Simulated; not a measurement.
# Density of states and valence spectrum of PtSe₂

Sudovikovite (PtSe₂) (space group P3̄m1, No. 164), a = 3.724 Å and c = 5.062 Å. Computed with PBEsol (a plane-wave cutoff of 420 eV and 12 × 12 × 6 k-points); the density of states was taken on 12 × 12 × 8 k-points. Each shell's density of states is weighted with its atomic cross section and its angular factor (unpolarised light, analyser at 45°) and broadened (Gaussian of 0.45 eV, Lorentzian of 0.1 eV growing by 0.05 eV per eV of depth).

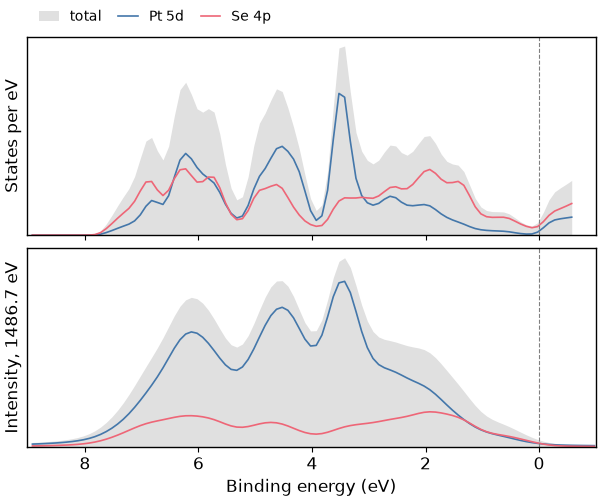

Of the filled states in the plot 47 % are Pt 5d, but they give 75 % of the intensity that these states yield at 1486.7 eV, since their cross section per electron is the larger one. In the plot the spectrum peaks at 3.4 eV (Pt 5d, 88 %), 4.5 eV (Pt 5d, 84 %) and 6.1 eV (Pt 5d, 77 %). Deeper filled states (mostly Se 4s, near 14.3 eV) aren't shown.

Kohn–Sham levels stand in for ionisation energies here, which is an approximation. Spin–orbit coupling is left out; with Pt it would split and shift some states.

The run (SCF and DOS, PBEsol, PtSe2, 3 atoms, k-mesh 12×12×6, cutoff 420 eV, dense mesh 12×12×8) took 4.9 s on 4 threads of Arm Neoverse V2, shared host.
